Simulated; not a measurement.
# Bands of GaGeTe along high-symmetry lines

A slab with the composition GaGeTe, 8.2 Å thick; a = 4.072 Å in the plane. The bands below were taken from a PBE calculation by the program (a plane-wave cutoff of 420 eV and 6 × 6 × 1 k-points). Dots are the computed points. Zero is the top of the valence band.

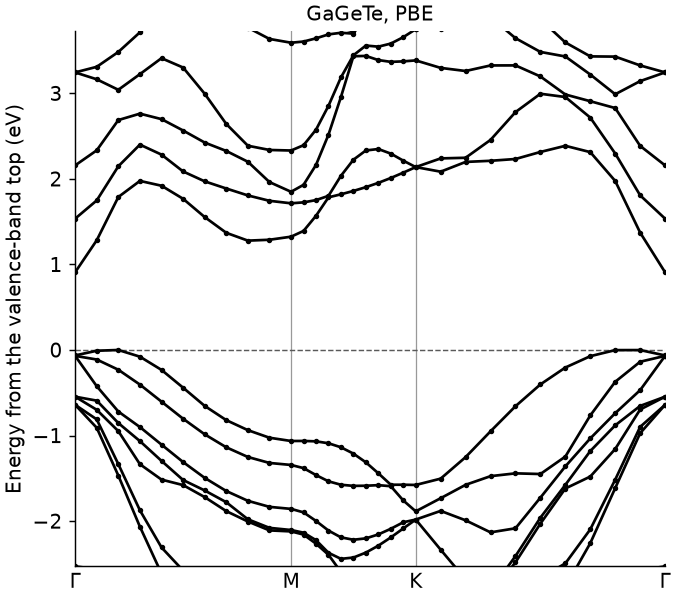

Along this path the valence-band top lies between Γ and M (about 20 % of the way from Γ) and the conduction-band bottom at Γ. That makes an indirect gap of 0.91 eV. Vertical transitions start at 0.97 eV, at Γ. Another maximum, between Γ and K (about 10 % of the way from Γ), lies only 1 meV lower. PBE as a rule gives too small a gap, so the measured one is probably larger. Spin–orbit coupling is left out.

```
point  highest filled (eV)  lowest empty (eV)  difference (eV)
    Γ                −0.06               0.91             0.97
    M                −1.06               1.32             2.39
    K                −1.58               2.14             3.72
```

Cost of the run (SCF and bands, PBE, GaGeTe, 6 atoms, k-mesh 6×6×1, cutoff 420 eV): 12 s of wall time on 4 threads of Arm Neoverse V1, shared host.
